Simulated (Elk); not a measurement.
System: ZnO, space group P6_3mc (No. 186).

Structure:
```
CELL_PARAMETERS angstrom
3.24931 0.00000 0.00000
-1.62465 2.81398 0.00000
0.00000 0.00000 5.20571
ATOMIC_POSITIONS crystal
Zn 0.66667 0.33333 0.00000
Zn 0.33333 0.66667 0.50000
O 0.33333 0.66667 0.87901
O 0.66667 0.33333 0.37901
```

How it was computed, with Elk 11.2.3 (patched build): all-electron LAPW DFT, no spin polarisation; energies at scaled volumes of the given cell, shape and fractions fixed, counted from the fit's minimum, third-order Birch-Murnaghan fit. Level: PBEsol.

k mesh 9×9×5; occupations Fermi–Dirac; smearing width 0.05 eV; potentials APW+lo converged; program settings rgkmax 10.

Predict the energy against volume. The volume takes the values 11.19, 11.42, 11.66, 11.90, 12.14, 12.38, 12.61 Å³/atom.

A third-order Birch–Murnaghan fit gives V0 = 11.77 Å³/atom, B0 = 145 GPa and B′ = 4.5. The energy is 14.57 meV/atom at volume 11.19 Å³/atom and 24.02 meV/atom at 12.61 Å³/atom; the lowest computed point is at volume 11.66 Å³/atom (0.48 meV/atom).

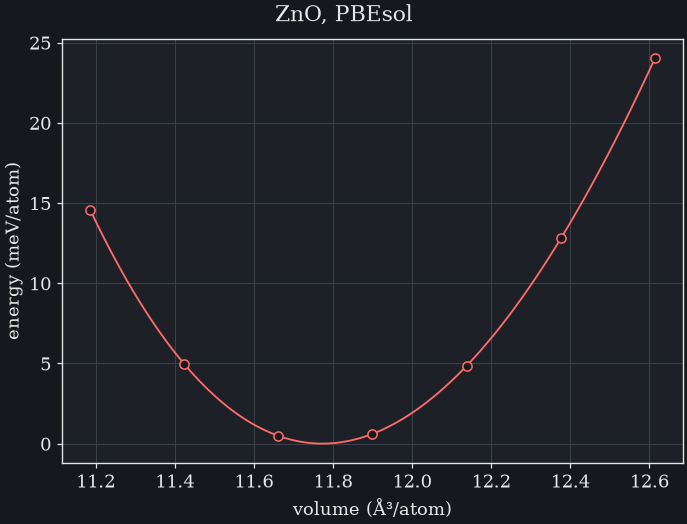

Caveats: shape and atomic fractions are frozen while scaling, which makes layered, chain and framework solids too stiff.

Time and hardware: the PBEsol equation of state behind this (4 atoms in its input) took 33 min of wall time on 8 threads of AMD EPYC 9R45 (Zen 5). Launch command: `OMP_NUM_THREADS=8 elk`. The host was shared with other jobs, which can slow a run.
